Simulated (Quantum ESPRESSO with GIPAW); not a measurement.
# YH₃O₃: ⁸⁹Y shift tensor and powder pattern

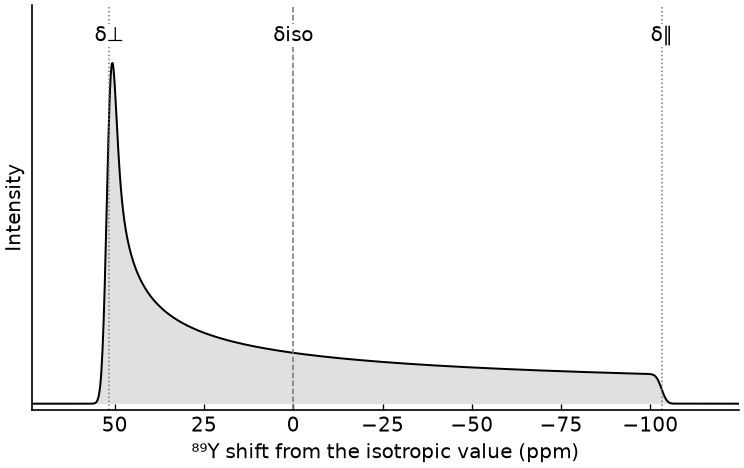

YH₃O₃, hexagonal, space group P6₃ (No. 173). The magnetic shielding tensors come from a GIPAW calculation (PBEsol, Quantum ESPRESSO), after the atoms had been relaxed in the given cell. The plot shows what the Y site would give in a powder that doesn't spin, from the shielding tensor alone; couplings to other nuclei are left out, and 2.8 ppm of broadening is added. No reference line is used, so all values count from the isotropic shift.

Each Y atom has nine O at 2.40 to 2.50 Å. Two of the three principal shifts coincide, so the pattern has one high edge at δ⊥ = 51.6 ppm, where the field lies across the unique axis, and runs out at δ∥ = −103.2 ppm, where it lies along it. Far more crystallites have the axis across the field than along it, which is why the edge at δ⊥ is the high one. The span is 154.8 ppm and the skew 1.00. Fast spinning at the magic angle would gather all this into one line at zero, the mean of the three. NMR of YH₃O₃ has been measured on another structure (P6₃/m).

Measured cost of this study's runs, whether or not they are used above (PBEsol, YH3O3, 14 atoms, k-mesh 3×3×5, cutoff 55 Ry), all on 4 MPI ranks of Arm Neoverse V1, shared host:

| program | run | wall time |
| --- | --- | --- |
| Quantum ESPRESSO's pw.x | SCF | 1.7 min |
| Quantum ESPRESSO's gipaw.x | NMR shieldings | 5.2 min |

Each time is that of one step. Some steps read the files of earlier runs, which need not all be listed here.

[This study's Quantum ESPRESSO runs used a patched development version (8.0dev).]
